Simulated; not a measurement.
# Relaxation around a K vacancy in KTaO₃

A K vacancy in KTaO₃, a crystal with space group Pm3̄m: charge state +1, in a supercell of 39 atoms whose total spin moment was set to 2 μB. The atoms were relaxed with LDA.

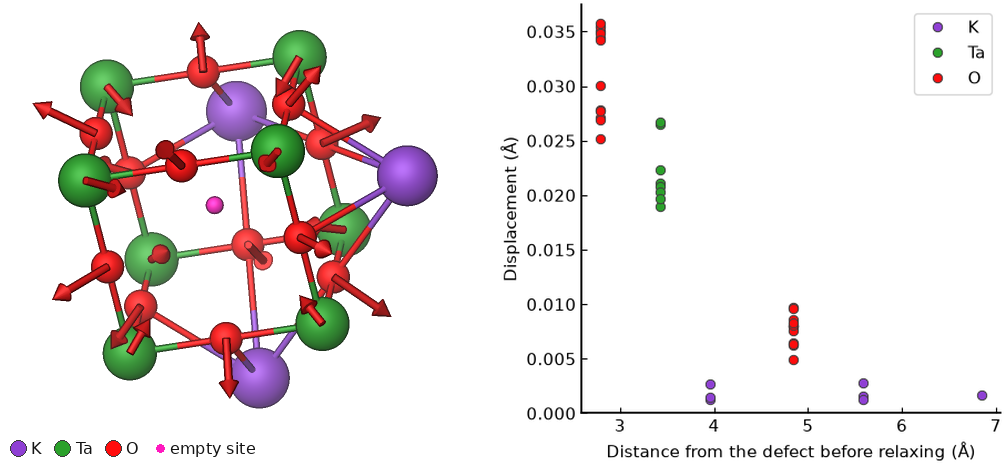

Left: the surroundings of the defect before relaxing, with arrows 42 times as long as the displacements. Right: how far each atom moves.

The nearest neighbours of the empty site are twelve O. Their distance from it grows from 2.79 to 2.83 Å on average. The largest displacement is 0.04 Å; beyond 4.0 Å, half the shortest distance between a defect and its periodic image, no atom moves by more than 0.01 Å.

The run (relaxation of atoms, LDA, spin-polarised, K7Ta8O24, 39 atoms, charge +1, k-mesh 1×1×1, cutoff 420 eV) took 5.6 min on 2 threads of Arm Neoverse N1, shared host.
